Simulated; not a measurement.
# Mn3SnN (Pm-3m): from the first guess to the electronic structure, part 2 of 2

Task: find the zero-pressure cell of Mn3SnN (Pm-3m) and describe its electrons.

DFT PBE, scalar-relativistic, plane waves, PAW. Earlier steps stand in the parts before. Spin polarisation is switched off on purpose; where the compound carries moments, volume, stiffness and gap are then not the real material's.

### Step 7. A single point with the electronic structure

Input file input.yaml:

```yaml
crystal:
  lattice:
    - [3.8538279215, 0.0, 0.0]
    - [0.0, 3.8538279215, 0.0]
    - [0.0, 0.0, 3.8538279215]
  atoms:
    - { symbol: Mn, position: [0.0, 0.5, 0.5] }
    - { symbol: Mn, position: [0.5, 0.0, 0.5] }
    - { symbol: Mn, position: [0.5, 0.5, 0.0] }
    - { symbol: Sn, position: [0.0, 0.0, 0.0] }
    - { symbol: "N", position: [0.5, 0.5, 0.5] }
basis:
  ecutwfc: 420
  ecutrho_ratio: 4
kpoints:
  mp_grid: { grid: [10, 10, 10] }
  band_path:
    path:
      - [[0.0, 0.0, 0.0], [0.0, 0.5, 0.0], [0.5, 0.5, 0.0], [0.0, 0.0, 0.0], [0.5, 0.5, 0.5], [0.0, 0.5, 0.0]]
      - [[0.5, 0.5, 0.5], [0.5, 0.5, 0.0]]
    npoints: 14
hamiltonian:
  xc: pbe
scf:
  occupations: { method: gaussian, width: 0.05 }
  n_extra_bands: 23
output:
  forces: true
  stress: true
  eigenvalues: true
  populations: true
  dos: { projected: true, de: 0.02, nscf_kmesh: { grid: [15, 15, 15] } }
  bader: true
```

Started as:

```
$ dft run input.yaml --threads 1 --pin off --max-ram 2560MiB --backend cpu --events-out ev --progress --plain --runs-dir out
```

What it wrote:

```text
Warning: RAYON_NUM_THREADS=1 ignored (pool sized by the plan → 1); use --threads N
scf.n_extra_bands = 23 over 32 filled bands (N_el = 64.0): the run solves 55 bands
Engine: dft, x86_64-unknown-linux-gnu
Pseudopotentials: kind: paw
Pseudopotential: Mn, paw, valence charge 15, recommended cutoff 420 eV (normal), Mn.paw
Pseudopotential: Sn, paw, valence charge 14, recommended cutoff 420 eV (normal), Sn.paw
Pseudopotential: N, paw, valence charge 5, recommended cutoff 420 eV (normal), N.paw
Functional definition: PBE
  parameter kappa = 0.804
  parameter beta = 0.06672455060314922
  exchange = pbe_x(kappa = kappa, mu = beta*pi^2/3)
  correlation = pbe_c(beta = beta)
Crystal: 5 atoms, lattice volume = 57.237 Å³
Basis set: ecut = 420 eV, 1141 PW (Γ), exchange–correlation on 54×54×54 points (8 copies of the dense FFT grid, shifted against one another)
Bands: 55, of which v1, the nominal top of the filled ones, is band 32 counted from 1 (31 counted from 0)
Symmetry: 48 space group operations
Space group: Pm-3m (ITA 221), of the structure as read, at distance tolerance 3.9e-5 Å
k-points: 56 of 1000
Non-local potential: Mn, projectors of the file, l = 0: 3, l = 1: 2, l = 2: 3, l = 3: 1
Non-local potential: Sn, projectors of the file, l = 0: 2, l = 1: 2, l = 2: 2, l = 3: 2
Non-local potential: N, projectors of the file, l = 0: 2, l = 1: 2, l = 2: 1
PAW form: soft (Blöchl's): semilocal exchange-correlation on the pseudo side does not see the compensation charge
PAW one-centre angular grid: Mn, 590 points (default); XC on 64 Gauss nodes
PAW one-centre angular grid: Sn, 590 points (default); XC on 64 Gauss nodes
PAW one-centre angular grid: N, 110 points (default); XC on 64 Gauss nodes
Initial density: superposition of atomic densities (neutral atoms: chi_scale 0, normalization atom), corrected by the library's trained network
Initial wavefunctions: pseudopotential atomic-orbital guess
Functional: x = pbe(κ = 0.804, μ = 0.2195149727645171), c = pbe(β = 0.06672455060314922)
SCF iter   1: F=—  HF=-18105.067083 eV  |F-HF|=—  |Δ(HF+E_count)|=         —  Δρ=6.65e-3  dr2=8.02e-3  ethr=1.77e-3  ⟨swp⟩=5.4  Hψ=11731  notcnv=0  defer=389
preconditioner: auto → Kerker (q_TF=auto, 2.780 Å⁻¹)  [metal: Δε(μ)=0.020 eV  Ē_g=17.966 eV  σ=0.050 eV  W_gap=0.22  n_scr=18 (ndim 8)  ℏωp=31.0 eV  f_vac=0.000  D(μ)=10.53/eV (n_scr^D=178)]
SCF iter   2: F=—  HF=-18105.065434 eV  |F-HF|=—  |Δ(HF+E_count)|=   1.65e-3  Δρ=2.82e-3  dr2=1.79e-3  ethr=1.25e-5  ⟨swp⟩=2.0  Hψ=4937  notcnv=0  defer=559
SCF iter   3: F=—  HF=-18105.065523 eV  |F-HF|=—  |Δ(HF+E_count)|=   8.85e-5  Δρ=7.09e-4  dr2=2.60e-4  ethr=2.79e-6  ⟨swp⟩=1.1  Hψ=2265  notcnv=0  defer=559
SCF iter   4: F=—  HF=-18105.065505 eV  |F-HF|=—  |Δ(HF+E_count)|=   1.78e-5  Δρ=1.64e-4  dr2=2.87e-5  ethr=4.06e-7  ⟨swp⟩=2.0  Hψ=2829  notcnv=0  defer=559
SCF iter   5: F=—  HF=-18105.065663 eV  |F-HF|=—  |Δ(HF+E_count)|=   1.58e-4  Δρ=3.81e-5  dr2=1.44e-6  ethr=4.48e-8  ⟨swp⟩=2.0  Hψ=3011  notcnv=0  defer=559
SCF iter   6: F=-18105.065663 eV  HF=-18105.065663 eV  |F-HF|=3.04e-8  |Δ(HF+E_count)|=   3.06e-7  Δρ=1.14e-5  dr2=5.30e-8  ethr=1.56e-10  ⟨swp⟩=10.6  Hψ=18150  notcnv=0
SCF 1 converged in 6 iterations: F = -18105.065663 eV  dr2 = 5.30e-8
NSCF: frozen V_eff on 86 k-points
NSCF: frozen V_eff on 120 k-points
SCF converged after 6 iterations
Free energy (F): -18105.065663 eV
Harris-Foulkes:  -18105.065663 eV  (|F-HF|=3.04e-8)
Internal energy: -18105.052182 eV  (E = F + TS)
E sigma→0 (E₀):  -18105.058922 eV
Entropy (-TS):   -0.013481 eV (-2.696 meV/atom)
Fermi energy:    18.592397 eV
--- Per-component energies (eV) ---
  E_band       = -491.627877
  E_kinetic    = 1253.739827
  E_local      = -5929.381428  (includes V_loc(G=0)·N_el)
  E_nonlocal   = 735.494908
  E_hartree    = 2671.982374
  E_xc         = -788.547603
  E_vxc        = -616.414681  (∫ρ·V_xc dr)
  E_paw        = -8168.086418  (= ΣΔE_a)
  E_vpaw       = -1279.034205  (= ΣTr[D̂ρ^β])
  E_aug_tail   = 0.000071  (compensation charges beyond the density's cutoff)
  E_ewald      = -7880.253912
  E_smearing   = -0.013481  (= −TS)
  E_closure    = -0.000000  (closes the sum)
  Σ components = -18105.065663   (vs F -18105.065663, Δ=0.00e0)
--- Forces (eV/Å), atoms counted from 1 ---
  atom   1  Mn     0.00000000     0.00000000     0.00000000
  atom   2  Mn     0.00000000    -0.00000000    -0.00000000
  atom   3  Mn     0.00000000    -0.00000000    -0.00000000
  atom   4  Sn     0.00000000     0.00000000     0.00000000
  atom   5  N      0.00000000     0.00000000     0.00000000
  max |Σ_I F_I| component: 1.02e-28 eV/Å
--- Stress (GPa, compression-positive) ---
       -0.002564      -0.000000       0.000000
        0.000000      -0.002564       0.000000
        0.000000       0.000000      -0.002564
  P = ⅓ Tr σ = -0.0026 GPa (-0.026 kbar)
--- Band table (eV; the first three rows and the last of 56) ---
  k-point 0: bands = ["-60.5896", "-60.5365", "-60.5365", "-29.6568", "-29.6568", "-29.6568", "-29.2162", "-29.2162", "-29.2162", "-29.2111", "-29.2111", "-29.2111", "-2.8849", "-2.8849", "-2.8637", "-2.8637", "-2.8637", "1.0695", "8.2732", "13.3970", "13.3970", "13.3970", "15.6488", "15.6488", "15.6488", "15.7239", "15.7239", "18.2635", "18.2635", "18.2635", "18.4406", "18.4406", "19.6112", "19.6112", "19.6112", "19.6170", "19.6452", "19.6452", "19.6452", "21.2573", "25.2538", "25.2538", "26.6989", "29.3050", "29.3050", "29.3050", "32.2476", "32.2476", "32.2476", "33.2841", "33.2841", "33.2841", "34.5921", "36.4128", "36.4128"]
  k-point 1: bands = ["-60.5885", "-60.5376", "-60.5365", "-29.6554", "-29.6554", "-29.6546", "-29.2193", "-29.2168", "-29.2168", "-29.2119", "-29.2119", "-29.2114", "-2.8837", "-2.8794", "-2.8634", "-2.8633", "-2.8633", "1.1200", "8.3339", "13.1338", "13.3528", "13.3528", "15.6154", "15.6467", "15.6467", "15.6696", "15.8007", "18.1399", "18.1399", "18.1692", "18.2295", "18.4387", "19.5381", "19.5381", "19.5566", "19.6114", "19.7858", "20.0137", "20.0137", "21.3862", "25.2533", "25.5335", "27.0587", "28.9481", "29.0444", "29.0444", "31.8569", "31.8569", "32.0252", "33.2814", "34.0250", "34.0250", "34.5282", "36.5798", "37.0224"]
  k-point 2: bands = ["-60.5852", "-60.5409", "-60.5364", "-29.6517", "-29.6517", "-29.6487", "-29.2277", "-29.2194", "-29.2194", "-29.2131", "-29.2131", "-29.2122", "-2.8807", "-2.8652", "-2.8626", "-2.8624", "-2.8624", "1.2570", "8.4929", "12.5743", "13.2447", "13.2447", "15.1346", "15.6148", "15.6148", "15.7266", "16.0211", "17.7533", "18.0019", "18.0019", "18.1383", "18.4299", "19.3809", "19.4641", "19.4641", "19.6118", "20.1543", "20.7269", "20.7269", "21.5383", "25.2540", "26.1034", "28.1781", "28.2294", "28.3275", "28.3275", "31.5120", "31.5770", "31.5770", "33.2738", "34.3737", "35.2735", "35.2735", "36.9817", "38.5498"]
  k-point 55: bands = ["-60.5540", "-60.5540", "-60.5540", "-29.8573", "-29.5167", "-29.5167", "-29.3232", "-29.3232", "-29.3232", "-29.1388", "-29.1388", "-29.1388", "-2.8902", "-2.8902", "-2.8902", "-2.8010", "-2.8010", "2.8224", "10.5897", "10.5897", "10.5897", "10.6592", "15.1917", "15.1917", "15.1917", "16.9615", "16.9615", "16.9615", "17.3109", "17.3109", "17.3109", "18.6507", "18.6507", "19.4870", "19.4870", "19.4870", "20.5701", "21.2077", "21.2077", "21.2077", "27.0962", "27.0962", "27.0962", "27.3475", "33.2867", "33.2867", "33.2867", "33.8184", "33.8184", "33.8184", "36.6358", "36.6358", "36.6358", "36.7025", "36.7025"]
--- Löwdin populations: 5 sites ---
  site symbol       q [e]
     0     Mn     14.5834
     1     Mn     14.5834
     2     Mn     14.5834
     3     Sn     14.2169
     4      N      5.6298
  spilling = 0.006298 (of n_electrons = 64.000000)
--- Bader charges: 5 sites ---
  site symbol  charge [e]  shift [e]
     0     Mn      0.4499     0.0032
     1     Mn      0.4499     0.0032
     2     Mn      0.4499     0.0032
     3     Sn      0.1133     0.0001
     4      N     -1.4630     0.0096
  estimated error of the sums over rays = 5.4e-4 e
```

Wall time 37 s (1 thread of AMD EPYC 9R45 (Zen 5), shared host); peak memory 0.56 GiB.

This gives: volume 11.447 Å³/atom, pressure 0.00 GPa, no gap.

From the band file, the three levels under and over the Fermi level at the path's corners (eV, zero at the Fermi level):

```
point             filled           empty
    Γ  -0.33 -0.15 -0.15  1.02 1.02 1.02
    X  -0.46 -0.46 -0.34  0.19 0.65 0.65
    M  -0.61 -0.41 -0.11  0.05 0.21 1.22
    R  -1.28 -1.28 -1.28  0.06 0.06 0.90
```

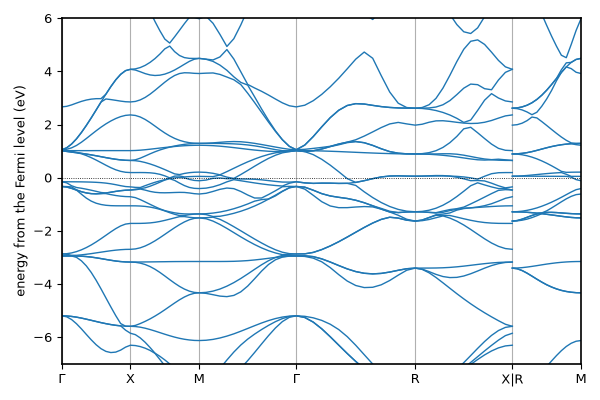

Bands along the path. Levels are joined in order of energy over 14 intervals a leg, so crossings can look like kinks. Deeper bands lie below the window.

The density of states, summed over windows 1 eV wide (Fermi level at zero):

```
from  to  total  Mn 3d  Sn 5p  N 2p
  -7  -6   2.49   0.70   0.14  1.38
  -6  -5   1.66   0.37   0.09  1.10
  -5  -4   1.64   0.70   0.64  0.11
  -4  -3   4.04   2.31   1.47  0.06
  -3  -2   1.73   1.62   0.02  0.02
  -2  -1   5.65   5.26   0.07  0.08
  -1   0   6.26   5.89   0.10  0.05
   0   1   5.12   4.85   0.05  0.11
   1   2   4.99   3.75   0.39  0.46
   2   3   2.07   1.00   0.50  0.26
   3   4   2.82   1.26   0.76  0.37
   4   5   1.54   0.50   0.46  0.18
   5   6   0.91   0.15   0.20  0.07
```

Below -7 eV the file holds 3.9 more states, down to its end at -10 eV.

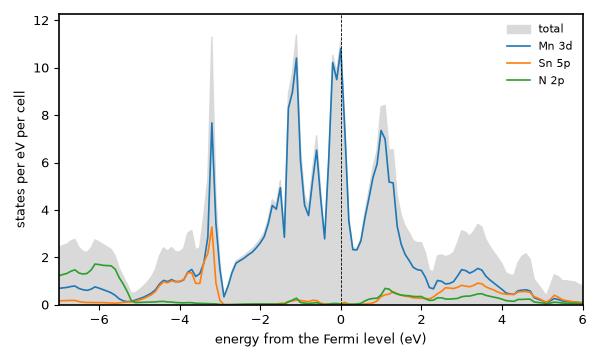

Total and projected density of states, in bins of 0.1 eV; the range shown is -7 to 6 eV.

The projection uses the shells of the potentials' files: it has no valence p orbitals on Mn, so such weight is missing from the shares.

### Step 8. Summary of results

This closing draws on all 2 parts. Changes of volume or cell count from the first structure of part 1.

| quantity | value |
| --- | --- |
| space group | Pm-3m (No. 221) |
| conventional cell | a = 3.854 Å, b = 3.854 Å, c = 3.854 Å, α = 90.00°, β = 90.00°, γ = 90.00° |
| volume | 11.447 Å³/atom |
| pressure | 0.00 GPa |
| gap | none (metal) |
| states at the Fermi level | about 5.9 (mean within 0.5 eV; 12 at the level itself) per eV per cell |
| Bader charges | Mn +0.45; Sn +0.11; N -1.46 e |

Over the 4 runs shown the cell moved from 13.38 to 11.45 Å³/atom, a change of -14.5 %, where the pressure is zero within 0.01 GPa. It comes out metallic; the largest share of the states at the Fermi level is Mn 3d (98 % of the projected weight). The Bader partition leaves Mn most positive, at +0.45 e. Spin polarisation wasn't allowed in this run. Spin–orbit coupling is left out, though the cell holds Sn; it can open a gap where p bands cross.
